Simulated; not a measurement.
# Ga2Cu: structure types compared, part 2 of 4

2 trial structures of Ga2Cu are relaxed, then compared.

DFT PBE, scalar-relativistic, plane waves, PAW.

## 4. Full relaxation (candidate A)

Contents of input.yaml:

```yaml
crystal:
  lattice:
    - [2.9327246066, 0.0, 0.0]
    - [0.0, 2.9327246066, 0.0]
    - [0.0, 0.0, 5.6202023349]
  atoms:
    - { symbol: Ga, position: [0.5, 0.5, 0.2758237998] }
    - { symbol: Ga, position: [0.5, 0.5, 0.7241762002] }
    - { symbol: Cu, position: [0.0, 0.0, 0.0] }
basis:
  ecutwfc: 420
kpoints:
  mp_grid: { grid: [16, 16, 8] }
hamiltonian:
  xc: pbe
scf:
  occupations: { method: gaussian, width: 0.1 }
output:
  forces: true
  stress: true
  eigenvalues: true
  write_density: true
  write_potential: true
  elf: true
  volumetric_format: npy
relax:
  adjacent_minimum: "off"
  f_tol: 0.01
  max_steps: 80
  cell: { stress_tol: 0.05 }
```

On the command line:

```sh
$ dft run input.yaml --threads 1 --pin off --max-ram 2560MiB --backend cpu --events-out ev --progress --plain --runs-dir out
```

The program printed:

```text
Warning: RAYON_NUM_THREADS=1 ignored (pool sized by the plan → 1); use --threads N
Engine: dft, aarch64-unknown-linux-gnu
Pseudopotentials: kind: paw
Pseudopotential: Ga, paw, valence charge 13, recommended cutoff 420 eV (normal), Ga.paw
Pseudopotential: Cu, paw, valence charge 19, recommended cutoff 420 eV (normal), Cu.paw
Functional definition: PBE
  parameter kappa = 0.804
  parameter beta = 0.06672455060314922
  exchange = pbe_x(kappa = kappa, mu = beta*pi^2/3)
  correlation = pbe_c(beta = beta)
Crystal: 3 atoms, lattice volume = 48.339 Å³
Basis set: ecut = 420 eV, 935 PW (Γ), exchange–correlation on 40×40×80 points (8 copies of the dense FFT grid, shifted against one another)
Bands: 27, of which v1, the nominal top of the filled ones, is band 23 counted from 1 (22 counted from 0)
Symmetry: 16 space group operations
Space group: P4/mmm (ITA 123), of the structure as read, at distance tolerance 3.6e-5 Å
k-points: 225 of 2048
Non-local potential: Ga, projectors of the file, l = 0: 2, l = 1: 2, l = 2: 3, l = 3: 1
Non-local potential: Cu, projectors of the file, l = 0: 3, l = 1: 2, l = 2: 3, l = 3: 1
PAW form: soft (Blöchl's): semilocal exchange-correlation on the pseudo side does not see the compensation charge
PAW one-centre angular grid: Ga, 590 points (default); XC on 64 Gauss nodes
PAW one-centre angular grid: Cu, 590 points (default); XC on 64 Gauss nodes
Initial density: superposition of atomic densities (neutral atoms: chi_scale 0, normalization atom), corrected by the library's trained network
Initial wavefunctions: pseudopotential atomic-orbital guess
Functional: x = pbe(κ = 0.804, μ = 0.2195149727645171), c = pbe(β = 0.06672455060314922)
SCF iter   1: F=—  HF=-14191.415229 eV  |F-HF|=—  |Δ(HF+E_count)|=         —  Δρ=1.61e-3  dr2=1.11e-3  ethr=1.77e-3  ⟨swp⟩=4.9  Hψ=21787  notcnv=0
preconditioner: auto → LDOS  [metal: Δε(μ)=0.007 eV  Ē_g=14.215 eV  σ=0.100 eV  W_gap=0.04  n_scr=16 (ndim 8)  ℏωp=32.5 eV  f_vac=0.017  D(μ)=1.04/eV (n_scr^D=2)  β→1.0]
SCF iter   2: F=—  HF=-14191.415250 eV  |F-HF|=—  |Δ(HF+E_count)|=   2.11e-5  Δρ=1.16e-3  dr2=4.35e-4  ethr=2.48e-6  ⟨swp⟩=2.0  Hψ=12955  notcnv=0
SCF iter   3: F=—  HF=-14191.415248 eV  |F-HF|=—  |Δ(HF+E_count)|=   2.05e-6  Δρ=1.07e-3  dr2=3.30e-4  ethr=9.66e-7  ⟨swp⟩=2.0  Hψ=11059  notcnv=0  defer=5
SCF iter   4: F=—  HF=-14191.415182 eV  |F-HF|=—  |Δ(HF+E_count)|=   6.54e-5  Δρ=2.09e-4  dr2=2.03e-5  ethr=7.32e-7  ⟨swp⟩=2.0  Hψ=7311  notcnv=0  defer=4
SCF iter   5: F=—  HF=-14191.415153 eV  |F-HF|=—  |Δ(HF+E_count)|=   2.96e-5  Δρ=6.78e-5  dr2=1.45e-6  ethr=4.51e-8  ⟨swp⟩=2.5  Hψ=8900  notcnv=0  defer=4
SCF iter   6: F=-14191.415153 eV  HF=-14191.415153 eV  |F-HF|=7.23e-9  |Δ(HF+E_count)|=   1.18e-7  Δρ=8.37e-6  dr2=4.37e-8  ethr=2.22e-10  ⟨swp⟩=7.5  Hψ=42100  notcnv=0
SCF 1 converged in 6 iterations: F = -14191.415153 eV  dr2 = 4.37e-8
relax step   1: F+E_penalty+E_count = -14191.41515257 eV  Δ(F+E_penalty+E_count) = +0.000e0 eV  max|allowed force component| = 1.547e-1 eV/Å  Δτ_max = 0.0000 Å  P = +0.391 GPa  Ω = 48.339 Å³  (6 SCF iters, dr2 threshold 1.00e-7 eV, accepted)
Crystal: 3 atoms, lattice volume = 47.819 Å³
Basis set: ecut = 420 eV, 927 PW (Γ), exchange–correlation on 40×40×80 points (8 copies of the dense FFT grid, shifted against one another)
Initial density: handed on by an earlier stage of this run
Initial wavefunctions: those handed on with the density
iter 1 solved again at ethr=6.31e-6 eV; its pass at ethr=3.10e-3 eV (dr2=2.84e-3 eV) is discarded
SCF iter   1: F=—  HF=-14191.450520 eV  |F-HF|=—  |Δ(HF+E_count)|=         —  Δρ=3.31e-3  dr2=2.80e-3  ethr=6.31e-6  ⟨swp⟩=2.0  Hψ=34904  notcnv=0
preconditioner: auto → LDOS  [metal: Δε(μ)=0.021 eV  Ē_g=14.250 eV  σ=0.100 eV  W_gap=0.12  n_scr=16 (ndim 8)  ℏωp=32.7 eV  f_vac=0.011  D(μ)=0.90/eV (n_scr^D=2)  β→1.0]
SCF iter   2: F=—  HF=-14191.450562 eV  |F-HF|=—  |Δ(HF+E_count)|=   4.18e-5  Δρ=2.12e-3  dr2=1.30e-3  ethr=6.23e-6  ⟨swp⟩=2.0  Hψ=7927  notcnv=0
SCF iter   3: F=—  HF=-14191.450656 eV  |F-HF|=—  |Δ(HF+E_count)|=   9.39e-5  Δρ=2.17e-3  dr2=1.29e-3  ethr=2.88e-6  ⟨swp⟩=2.0  Hψ=11131  notcnv=0
SCF iter   4: F=—  HF=-14191.450351 eV  |F-HF|=—  |Δ(HF+E_count)|=   3.05e-4  Δρ=3.47e-4  dr2=3.11e-5  ethr=2.87e-6  ⟨swp⟩=2.0  Hψ=7387  notcnv=0
SCF iter   5: F=—  HF=-14191.450326 eV  |F-HF|=—  |Δ(HF+E_count)|=   2.46e-5  Δρ=3.97e-5  dr2=4.17e-7  ethr=6.91e-8  ⟨swp⟩=2.0  Hψ=10257  notcnv=0
SCF iter   6: F=-14191.450326 eV  HF=-14191.450326 eV  |F-HF|=6.70e-8  |Δ(HF+E_count)|=   4.49e-8  Δρ=9.84e-6  dr2=2.77e-8  ethr=6.67e-10  ⟨swp⟩=9.5  Hψ=48007  notcnv=0
SCF 2 converged in 6 iterations: F = -14191.450326 eV  dr2 = 2.77e-8
relax step   2: F+E_penalty+E_count = -14191.45032607 eV  Δ(F+E_penalty+E_count) = -3.517e-2 eV  max|allowed force component| = 5.564e-2 eV/Å  Δτ_max = 0.0267 Å  P = +0.438 GPa  Ω = 47.819 Å³  energy of the carried Pulay correction = +2.280e-4 eV  (6 SCF iters, dr2 threshold 3.00e-7 eV, accepted)
Crystal: 3 atoms, lattice volume = 47.803 Å³
iter 1 solved again at ethr=1.54e-6 eV; its pass at ethr=3.10e-3 eV (dr2=6.93e-4 eV) is discarded
SCF iter   1: F=—  HF=-14191.455302 eV  |F-HF|=—  |Δ(HF+E_count)|=         —  Δρ=1.93e-3  dr2=6.96e-4  ethr=1.54e-6  ⟨swp⟩=2.3  Hψ=35530  notcnv=0
preconditioner: auto → Kerker (q_TF=auto, 2.701 Å⁻¹)  [metal: Δε(μ)=0.004 eV  Ē_g=14.251 eV  σ=0.100 eV  W_gap=0.02  n_scr=16 (ndim 8)  ℏωp=32.7 eV  f_vac=0.009  D(μ)=0.90/eV (n_scr^D=2)]
SCF iter   2: F=—  HF=-14191.455249 eV  |F-HF|=—  |Δ(HF+E_count)|=   5.29e-5  Δρ=9.40e-4  dr2=2.29e-4  ethr=1.54e-6  ⟨swp⟩=2.0  Hψ=7023  notcnv=0
SCF iter   3: F=—  HF=-14191.455226 eV  |F-HF|=—  |Δ(HF+E_count)|=   2.27e-5  Δρ=3.93e-4  dr2=5.77e-5  ethr=5.09e-7  ⟨swp⟩=2.0  Hψ=7040  notcnv=0
SCF iter   4: F=—  HF=-14191.455217 eV  |F-HF|=—  |Δ(HF+E_count)|=   9.23e-6  Δρ=1.35e-4  dr2=1.58e-5  ethr=1.28e-7  ⟨swp⟩=2.0  Hψ=7944  notcnv=0
SCF iter   5: F=—  HF=-14191.455215 eV  |F-HF|=—  |Δ(HF+E_count)|=   2.25e-6  Δρ=3.59e-5  dr2=1.91e-6  ethr=3.51e-8  ⟨swp⟩=1.6  Hψ=6338  notcnv=0
SCF iter   6: F=-14191.455214 eV  HF=-14191.455215 eV  |F-HF|=1.05e-7  |Δ(HF+E_count)|=   1.03e-7  Δρ=1.30e-5  dr2=1.87e-7  ethr=6.67e-10  ⟨swp⟩=7.4  Hψ=45337  notcnv=0
SCF 3 converged in 6 iterations: F = -14191.455214 eV  dr2 = 1.87e-7
relax step   3: F+E_penalty+E_count = -14191.45521441 eV  Δ(F+E_penalty+E_count) = -4.888e-3 eV  max|allowed force component| = 1.176e-2 eV/Å  Δτ_max = 0.0135 Å  P = +0.091 GPa  Ω = 47.803 Å³  energy of the carried Pulay correction = +2.347e-4 eV  (6 SCF iters, dr2 threshold 3.00e-7 eV, accepted)
Crystal: 3 atoms, lattice volume = 47.879 Å³
iter 1 solved again at ethr=1.60e-7 eV; its pass at ethr=3.10e-3 eV (dr2=7.21e-5 eV) is discarded
SCF iter   1: F=—  HF=-14191.455239 eV  |F-HF|=—  |Δ(HF+E_count)|=         —  Δρ=4.27e-4  dr2=6.84e-5  ethr=1.60e-7  ⟨swp⟩=2.0  Hψ=28978  notcnv=0
preconditioner: auto → Kerker (q_TF=auto, 2.700 Å⁻¹)  [metal: Δε(μ)=0.010 eV  Ē_g=14.241 eV  σ=0.100 eV  W_gap=0.06  n_scr=16 (ndim 8)  ℏωp=32.6 eV  f_vac=0.009  D(μ)=0.90/eV (n_scr^D=2)]
SCF iter   2: F=—  HF=-14191.455222 eV  |F-HF|=—  |Δ(HF+E_count)|=   1.75e-5  Δρ=9.07e-5  dr2=4.84e-6  ethr=1.52e-7  ⟨swp⟩=2.0  Hψ=7210  notcnv=0
SCF iter   3: F=—  HF=-14191.455218 eV  |F-HF|=—  |Δ(HF+E_count)|=   3.86e-6  Δρ=6.64e-5  dr2=2.60e-6  ethr=1.08e-8  ⟨swp⟩=2.0  Hψ=8538  notcnv=0
SCF iter   4: F=—  HF=-14191.455217 eV  |F-HF|=—  |Δ(HF+E_count)|=   3.20e-7  Δρ=1.80e-5  dr2=9.80e-8  ethr=5.78e-9  ⟨swp⟩=2.0  Hψ=7469  notcnv=0
iter 5 did not close the SCF: its close was put off for the readings that it lacked (scf_convergence_deferred on its scf_iter line)
SCF iter   5: F=-14191.455217 eV  HF=-14191.455217 eV  |F-HF|=1.71e-9  |Δ(HF+E_count)|=   6.84e-8  Δρ=3.16e-6  dr2=3.99e-9  ethr=2.18e-10  ⟨swp⟩=2.0  Hψ=11138  notcnv=0
SCF iter   6: F=-14191.455217 eV  HF=-14191.455217 eV  |F-HF|=2.29e-9  |Δ(HF+E_count)|=   1.96e-9  Δρ=1.83e-6  dr2=1.16e-9  ethr=8.86e-12  ⟨swp⟩=6.1  Hψ=39173  notcnv=0
SCF 4 converged in 6 iterations: F = -14191.455217 eV  dr2 = 1.16e-9
relax step   4: F+E_penalty+E_count = -14191.45521743 eV  Δ(F+E_penalty+E_count) = -3.014e-6 eV  max|allowed force component| = 6.461e-3 eV/Å  Δτ_max = 0.0004 Å  P = -0.034 GPa  Ω = 47.879 Å³  energy of the carried Pulay correction = +2.014e-4 eV  (6 SCF iters, dr2 threshold 5.57e-8 eV, accepted)
Crystal: 3 atoms, lattice volume = 47.861 Å³
iter 1 solved again at ethr=9.99e-9 eV; its pass at ethr=3.10e-3 eV (dr2=4.49e-6 eV) is discarded
SCF iter   1: F=—  HF=-14191.455245 eV  |F-HF|=—  |Δ(HF+E_count)|=         —  Δρ=1.15e-4  dr2=4.30e-6  ethr=9.99e-9  ⟨swp⟩=2.0  Hψ=28954  notcnv=0
preconditioner: auto → Kerker (q_TF=auto, 2.700 Å⁻¹)  [metal: Δε(μ)=0.011 eV  Ē_g=14.242 eV  σ=0.100 eV  W_gap=0.06  n_scr=16 (ndim 8)  ℏωp=32.6 eV  f_vac=0.009  D(μ)=0.90/eV (n_scr^D=2)]
SCF iter   2: F=—  HF=-14191.455231 eV  |F-HF|=—  |Δ(HF+E_count)|=   1.37e-5  Δρ=2.56e-5  dr2=2.38e-7  ethr=9.55e-9  ⟨swp⟩=2.0  Hψ=7274  notcnv=0
SCF iter   3: F=—  HF=-14191.455231 eV  |F-HF|=—  |Δ(HF+E_count)|=   8.20e-8  Δρ=1.61e-5  dr2=1.13e-7  ethr=5.28e-10  ⟨swp⟩=2.0  Hψ=7563  notcnv=0
iter 4 did not close the SCF: its close was put off for the readings that it lacked (scf_convergence_deferred on its scf_iter line)
SCF iter   4: F=-14191.455231 eV  HF=-14191.455231 eV  |F-HF|=1.69e-9  |Δ(HF+E_count)|=   1.06e-8  Δρ=4.09e-6  dr2=5.22e-9  ethr=2.51e-10  ⟨swp⟩=2.3  Hψ=8906  notcnv=0
iter 5 did not close the SCF: its close was put off for the readings that it lacked (scf_convergence_deferred on its scf_iter line)
SCF iter   5: F=-14191.455231 eV  HF=-14191.455231 eV  |F-HF|=1.28e-9  |Δ(HF+E_count)|=   4.32e-9  Δρ=1.47e-6  dr2=1.18e-9  ethr=1.16e-11  ⟨swp⟩=2.0  Hψ=10600  notcnv=0
SCF iter   6: F=-14191.455231 eV  HF=-14191.455231 eV  |F-HF|=1.44e-10  |Δ(HF+E_count)|=  1.46e-10  Δρ=3.79e-7  dr2=1.23e-10  ethr=2.61e-12  ⟨swp⟩=5.8  Hψ=37814  notcnv=0
SCF 5 converged in 6 iterations: F = -14191.455231 eV  dr2 = 1.23e-10
relax step   5: F+E_penalty+E_count = -14191.45523079 eV  Δ(F+E_penalty+E_count) = -1.336e-5 eV  max|allowed force component| = 1.093e-4 eV/Å  Δτ_max = 0.0003 Å  P = -0.000 GPa  Ω = 47.861 Å³  energy of the carried Pulay correction = +2.093e-4 eV  (6 SCF iters, dr2 threshold 6.38e-9 eV, accepted)
Initial wavefunctions: pseudopotential atomic-orbital guess (no wavefunctions were taken with the density)
iter 1 solved again at ethr=1.66e-8 eV; its pass at ethr=3.10e-3 eV (dr2=7.46e-6 eV) is discarded
SCF iter   1: F=—  HF=-14191.453509 eV  |F-HF|=—  |Δ(HF+E_count)|=         —  Δρ=7.74e-4  dr2=6.43e-6  ethr=1.66e-8  ⟨swp⟩=3.1  Hψ=40415  notcnv=0
preconditioner: auto → Kerker (q_TF=auto, 2.700 Å⁻¹)  [metal: Δε(μ)=0.010 eV  Ē_g=14.242 eV  σ=0.100 eV  W_gap=0.06  n_scr=16 (ndim 8)  ℏωp=32.6 eV  f_vac=0.009  D(μ)=0.90/eV (n_scr^D=2)]
SCF iter   2: F=—  HF=-14191.454533 eV  |F-HF|=—  |Δ(HF+E_count)|=   1.02e-3  Δρ=3.96e-4  dr2=2.11e-6  ethr=1.43e-8  ⟨swp⟩=2.5  Hψ=9422  notcnv=0
SCF iter   3: F=—  HF=-14191.454883 eV  |F-HF|=—  |Δ(HF+E_count)|=   3.50e-4  Δρ=4.57e-5  dr2=1.66e-7  ethr=4.70e-9  ⟨swp⟩=2.4  Hψ=10233  notcnv=0
SCF iter   4: F=—  HF=-14191.454886 eV  |F-HF|=—  |Δ(HF+E_count)|=   3.05e-6  Δρ=4.08e-6  dr2=8.42e-9  ethr=3.69e-10  ⟨swp⟩=2.0  Hψ=10915  notcnv=0
SCF iter   5: F=—  HF=-14191.454886 eV  |F-HF|=—  |Δ(HF+E_count)|=   5.18e-9  Δρ=2.26e-6  dr2=1.91e-9  ethr=1.87e-11  ⟨swp⟩=2.0  Hψ=10191  notcnv=0
SCF iter   6: F=—  HF=-14191.454886 eV  |F-HF|=—  |Δ(HF+E_count)|=   7.02e-9  Δρ=1.40e-6  dr2=7.35e-10  ethr=4.25e-12  ⟨swp⟩=2.0  Hψ=10215  notcnv=0
SCF iter   7: F=—  HF=-14191.454886 eV  |F-HF|=—  |Δ(HF+E_count)|=  4.98e-10  Δρ=6.95e-7  dr2=2.55e-10  ethr=1.63e-12  ⟨swp⟩=2.0  Hψ=10222  notcnv=0
SCF iter   8: F=—  HF=-14191.454886 eV  |F-HF|=—  |Δ(HF+E_count)|=  1.60e-10  Δρ=3.90e-7  dr2=1.45e-10  ethr=1.00e-12  ⟨swp⟩=2.0  Hψ=9205  notcnv=0
SCF iter   9: F=-14191.454886 eV  HF=-14191.454886 eV  |F-HF|=7.28e-12  |Δ(HF+E_count)|=  5.46e-12  Δρ=1.26e-7  dr2=1.46e-11  ethr=1.00e-12  ⟨swp⟩=4.2  Hψ=26683  notcnv=0
SCF 6 converged in 9 iterations: F = -14191.454886 eV  dr2 = 1.46e-11
relax step   6: F+E_penalty+E_count = -14191.45488581 eV  Δ(F+E_penalty+E_count) = +3.450e-4 eV  max|allowed force component| = 3.459e-4 eV/Å  Δτ_max = 0.0000 Å  P = -0.001 GPa  Ω = 47.861 Å³  stress off target by 6.55e-3 GPa  SCF on the basis re-selected at this cell (its energy is not comparable with the rows above)  (9 SCF iters)
basis re-selected at this cell: Δ(F+E_penalty+E_count) = +3.450e-4 eV, ΔP = -0.001 GPa vs the last step (what re-selecting the basis moved, of the pressure what is left beyond the Pulay correction that the steps carried, after the strain that the cell walked since its last selection, with what the two solves' SCF thresholds leave and, on support functions, any second-order correction that the steps lacked; it is no measure of the basis error at this ecutwfc). This SCF's stress stands 6.55e-3 GPa from its target on what of the cell is left free (relax.cell.stress_tol is 5.00e-2 GPa) and its largest allowed force component is 3.46e-4 eV/Å (relax.f_tol is 1.00e-2 eV/Å): within both
SCF converged after 9 iterations
Free energy (F): -14191.454886 eV
Harris-Foulkes:  -14191.454886 eV  (|F-HF|=7.28e-12)
Internal energy: -14191.450409 eV  (E = F + TS)
E sigma→0 (E₀):  -14191.452647 eV
Entropy (-TS):   -0.004477 eV (-1.492 meV/atom)
Fermi energy:    11.935457 eV
--- Per-component energies (eV) ---
  E_band       = -480.029009
  E_kinetic    = 530.414689
  E_local      = -8798.516534  (includes V_loc(G=0)·N_el)
  E_nonlocal   = 1236.451319
  E_hartree    = 4026.495765
  E_xc         = -228.179049
  E_vxc        = -232.026432  (∫ρ·V_xc dr)
  E_paw        = -5637.559241  (= ΣΔE_a)
  E_vpaw       = -1269.343883  (= ΣTr[D̂ρ^β])
  E_aug_tail   = 0.000006  (compensation charges beyond the density's cutoff)
  E_ewald      = -5320.557364
  E_smearing   = -0.004477  (= −TS)
  E_closure    = 0.000000  (closes the sum)
  Σ components = -14191.454886   (vs F -14191.454886, Δ=0.00e0)
--- Forces (eV/Å), atoms counted from 1 ---
  atom   1  Ga     0.00000000     0.00000000     0.00034594
  atom   2  Ga     0.00000000     0.00000000    -0.00034594
  atom   3  Cu     0.00000000    -0.00000000     0.00000000
  max |Σ_I F_I| component: 3.16e-30 eV/Å
--- Stress (GPa, compression-positive) ---
        0.001986       0.000000       0.000000
        0.000000       0.001986       0.000000
        0.000000       0.000000      -0.006550
  P = ⅓ Tr σ = -0.0009 GPa (-0.009 kbar)
--- Band table (eV; the first three rows and the last of 225) ---
  k-point 0: bands = ["-101.3707", "-58.7714", "-58.7180", "-58.7180", "-3.2087", "-3.1920", "-3.1505", "-2.9347", "-2.9347", "-2.8835", "-2.8330", "-2.8167", "-2.7951", "-2.7951", "0.7893", "4.5848", "5.9987", "7.8642", "8.6382", "8.6382", "8.7479", "8.9618", "18.0454", "18.2971", "18.2971", "21.2016", "22.1889"]
  k-point 1: bands = ["-101.3707", "-58.7715", "-58.7180", "-58.7180", "-3.2018", "-3.1909", "-3.1516", "-2.9330", "-2.9330", "-2.8892", "-2.8326", "-2.8171", "-2.7968", "-2.7968", "0.8568", "4.0733", "6.5517", "7.8642", "8.6373", "8.6373", "8.8319", "8.9618", "17.0281", "18.3791", "18.3791", "21.8381", "21.8381"]
  k-point 2: bands = ["-101.3707", "-58.7715", "-58.7180", "-58.7180", "-3.1881", "-3.1840", "-3.1545", "-2.9287", "-2.9287", "-2.9041", "-2.8316", "-2.8181", "-2.8012", "-2.8012", "1.0584", "3.2800", "7.3445", "7.8643", "8.6350", "8.6350", "8.9618", "9.1970", "15.3330", "18.6197", "18.6197", "21.1291", "21.1291"]
  k-point 224: bands = ["-101.3691", "-58.7691", "-58.7310", "-58.7310", "-3.1111", "-3.0914", "-3.0598", "-3.0598", "-3.0077", "-2.9211", "-2.9211", "-2.7186", "-2.7177", "-2.7091", "6.6847", "7.6423", "7.6423", "8.6378", "9.3032", "9.6641", "10.7974", "10.7974", "12.3049", "12.3049", "12.6770", "14.6414", "15.3163"]
--- Relaxed structure (5 steps of the walk, 5 accepted, 1 SCFs on fresh bases) ---
  F+E_penalty+E_count = -14191.45488581 eV   max|allowed force component| = 3.459e-4 eV/Å   (the final SCF, on the basis selected at the relaxed cell)
  cell:  # Å, volume = 47.8610 Å³
    - [2.8605514685595566, -2.713428059183613e-34, 0.0]
    - [-2.713428059183613e-34, 2.8605514685595566, 0.0]
    - [0.0, 0.0, 5.849010098824557]
  atoms:
    - { symbol: Ga, position: [0.49999999999999994, 0.49999999999999994, 0.28298451562550453] }
    - { symbol: Ga, position: [0.49999999999999994, 0.49999999999999994, 0.717015484374495] }
    - { symbol: Cu, position: [-6.327609978522686e-36, -2.6721325922815398e-39, 1.0288618170705487e-19] }
```

Run time: 1.8 min. Hardware: 1 thread of Arm Neoverse V1, shared host; peak memory 0.52 GiB.

Step by step:

```
step  energy from step 1 (eV/cell)  largest force component (eV/Å)  pressure (GPa)  volume (Å³)
   1                        0.0000                          0.1547            0.39        48.34
   2                       -0.0352                          0.0556            0.44        47.82
   3                       -0.0401                          0.0118            0.09        47.80
   4                       -0.0401                          0.0065           -0.03        47.88
   5                       -0.0401                          0.0001            0.00        47.86
   6                       -0.0397                          0.0003            0.00        47.86
```

Step 1 is the start. Step 6 repeats the geometry before it on a plane-wave basis chosen anew for that cell, so its energy need not be comparable with the rows above.

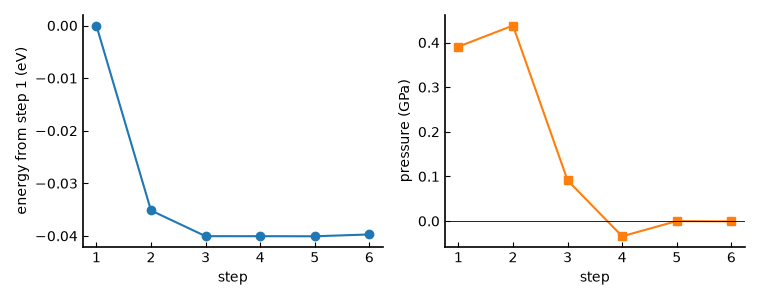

Energy and pressure along the relaxation.

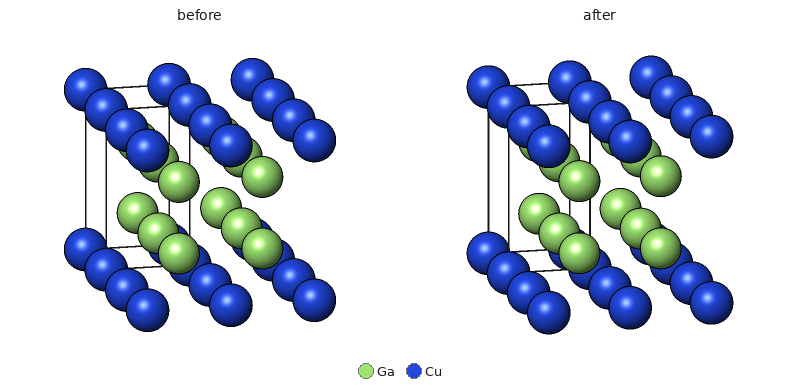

Before and after, at one scale.

|  | before | after | change |
| --- | --- | --- | --- |
| a (Å) | 2.933 | 2.861 | -2.5 % |
| b (Å) | 2.933 | 2.861 | -2.5 % |
| c (Å) | 5.620 | 5.849 | +4.1 % |
| volume (Å³/atom) | 16.11 | 15.95 | -1.0 % |
| shortest distance (Å) | 2.520 | 2.539 | +0.7 % |
| space group (0.01 Å) | P4/mmm | P4/mmm | same |

Forces and stress were held to the start's 16 operations: a distortion of lower symmetry was not tested.

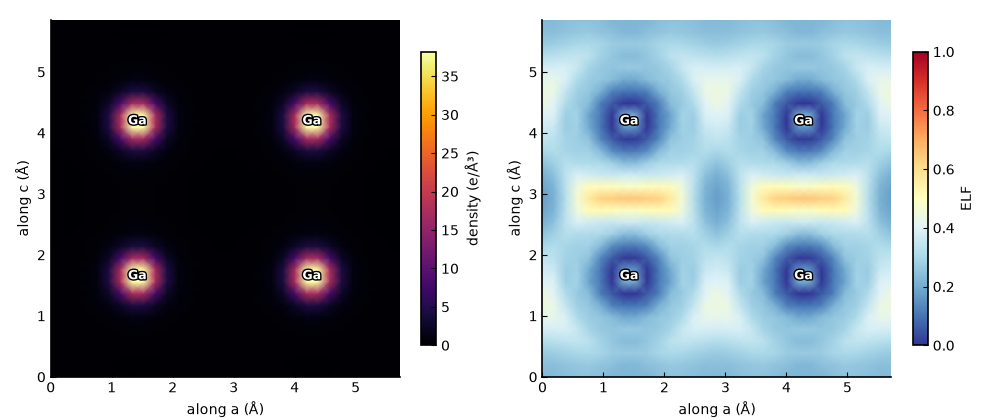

Density (left) and ELF (right) in a lattice plane of the grid's cell (edges 2.86 and 5.85 Å, at 0.500 of the third edge), which holds Ga. Only atoms in the plane are labelled. Both are smooth fields of the valence electrons: close to the nuclei they are not physical.

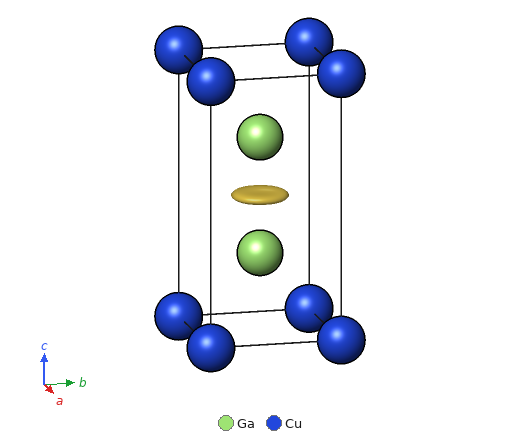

Surface of ELF = 0.59, drawn in one cell.

Outside the cores ELF peaks at 0.65 on the Ga–Ga line, 1.3 Å from Ga.

[end of part 2 of 4]
